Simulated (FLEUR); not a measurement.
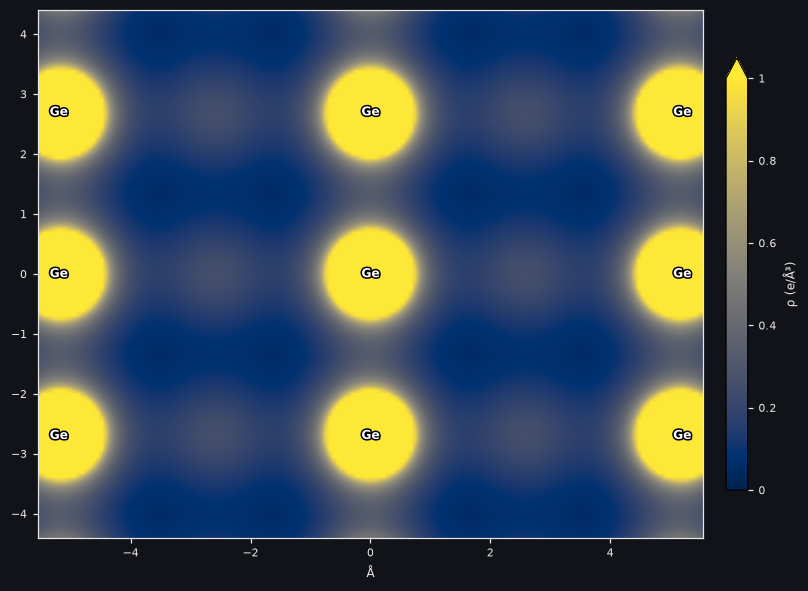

*Ge. Total electron density on the (100) plane of the conventional cell.*

Space group Cmmm; a structure from a database of computed crystals, not necessarily the ambient phase.

Theory: Kohn-Sham DFT of a periodic cell, SCAN, all-electron in FLEUR MaX-R8.1 (later development tree).

The calculation treats all electrons.

Question: Interpret the plot.

Answer: Atoms in the plane: Ge. Ge–Ge (2.70 Å): ρ is about 0.32 e/Å³ halfway. Between the atoms the lowest density in this plane is 0.06 e/Å³.

Time and hardware: the SCAN band structure behind this took 69 s of wall time on one thread of Arm Neoverse V1. Command: `inpgen -f crystal.txt -profile fastHighL; fleur_MPI; fleur_MPI (bands)`. The host was shared with other jobs.
